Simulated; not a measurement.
# Ti₃Ga in the zone of its parent lattice

Ti₃Ga, hexagonal, space group P6₃/mmc (No. 194); a = 5.742 Å and c = 4.635 Å. Its primitive cell is four times as large as that of a simpler lattice with two atoms a cell, if the elements that take turns on its sites are counted as one. Left: every level that holds over 1.5 % of a small-cell state at that k, drawn alike. Right: the same levels with an area in proportion to that share. Computed with LDA (a plane-wave cutoff of 420 eV and 6 × 6 × 8 k-points). Zero is the Fermi level. Labels are those of the small cell's zone, taken as ideal.

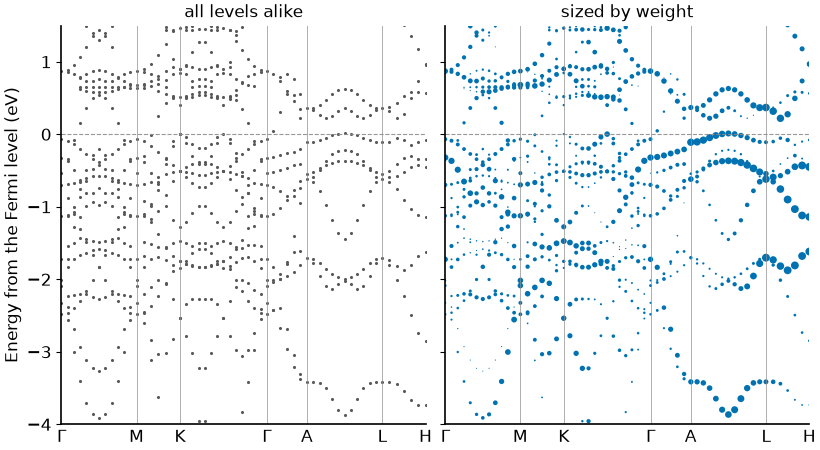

Between −4.0 eV and the Fermi level, 21 % of the weight lies in levels that hold at least 0.8 of a state (levels at one energy counted together), and 53 % in levels under half. Levels that share a state thus hold most of the filled weight in this range. Deeper bands aren't counted, and may be mixed less or more.

**Why are some of the bands faint?** The true cell is four times as large, so four wave vectors of the small cell fold onto one, and the order mixes their states. A state's shares over them add up to one. A state that is faint here has its weight at the others.

At this cell the functional itself gives a pressure of −10 GPa. Spin–orbit coupling is left out.

The run (SCF, states at listed k-points, bands and DOS, LDA, Ti3Ga, 8 atoms, k-mesh 6×6×8, cutoff 420 eV, dense mesh 12×12×10) took 17 s on 4 threads of AMD EPYC 9R14 (Zen 4), shared host.
